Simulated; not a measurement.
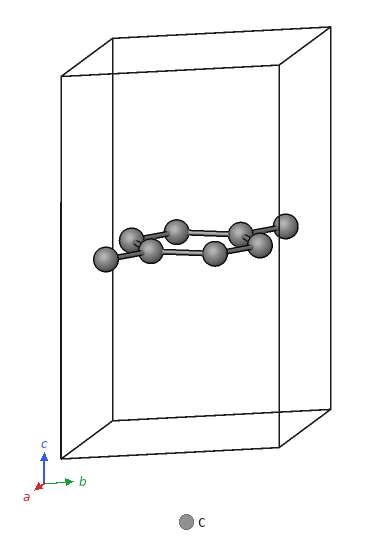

Drawn in the ball-and-stick manner and seen slightly off an axis. The frame is the simulation cell; atoms at its boundary are shown with their periodic copies. Cell: a = 4.932 Å, b = 4.932 Å, c = 8.402 Å, α = 90.00°, β = 90.00°, γ = 120.00°.

The element is carbon. The cell holds eight atoms. Around each C lie three C in a trigonal planar arrangement at about 1.4 Å. The bonds build C layers parallel to (001).

It goes back to a structure listed in the Materials Project. Earlier steps of the study may have refined or changed the cell and positions. It went into a calculation with the program.

Cost: the PBE+D3(BJ) single point behind this (8 atoms in its input) needed 1.6 s of wall time on 2 threads of Intel Xeon 6975P-C (Granite Rapids), with a peak memory of 0.48 GiB. The host was shared, and the program was a development build.
